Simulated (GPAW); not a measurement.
# The L₃ absorption edge of Nb with and without a core hole

Nb, cubic, space group Fm3̄m (No. 225), a = 4.230 Å. The nearest neighbours of the Nb atom in question are 12 Nb at 2.99 Å. The Nb L₃ edge was computed with PBE in GPAW, from dipole transitions into the empty bands. Each line is drawn as a Gaussian of 1.66 eV full width that widens to 3.5 eV at 25 eV.

Both curves are for the same site and scaled to the same mean over the first 20 eV, so a change of the whole doesn't show. Each counts energy from its own Fermi level.

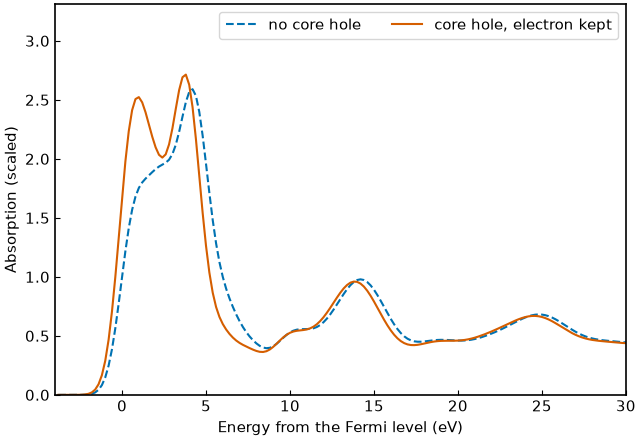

Point by point the curves differ by up to 31 % of the greatest height. The L₂ edge, which follows at higher energy, isn't included. With holes 6.0 Å apart the shape may not be converged with the size of the cell. At the upper end the intensity may be too low, as the partial waves used there are incomplete. This is not the usual form of Nb, which has the space group Im3̄m.

Wall times of the underlying runs (GPAW, PBE, Nb, cutoff 430 eV), all on 4 MPI ranks of AMD EPYC 9R14 (Zen 4), shared host:

| run | atoms | k-mesh | spectrum's k-mesh | empty bands | core hole | wall time |
| --- | --- | --- | --- | --- | --- | --- |
| SCF | 1 | 10×10×10 | – | – | – | 5.9 s |
| core-level spectrum | 1 | 14×14×14 | 10×10×10 | 20 | – | 6.2 s |
| core-level spectrum | 8 | 5×5×5 | 5×5×5 | 133 | XCH | 34 s |
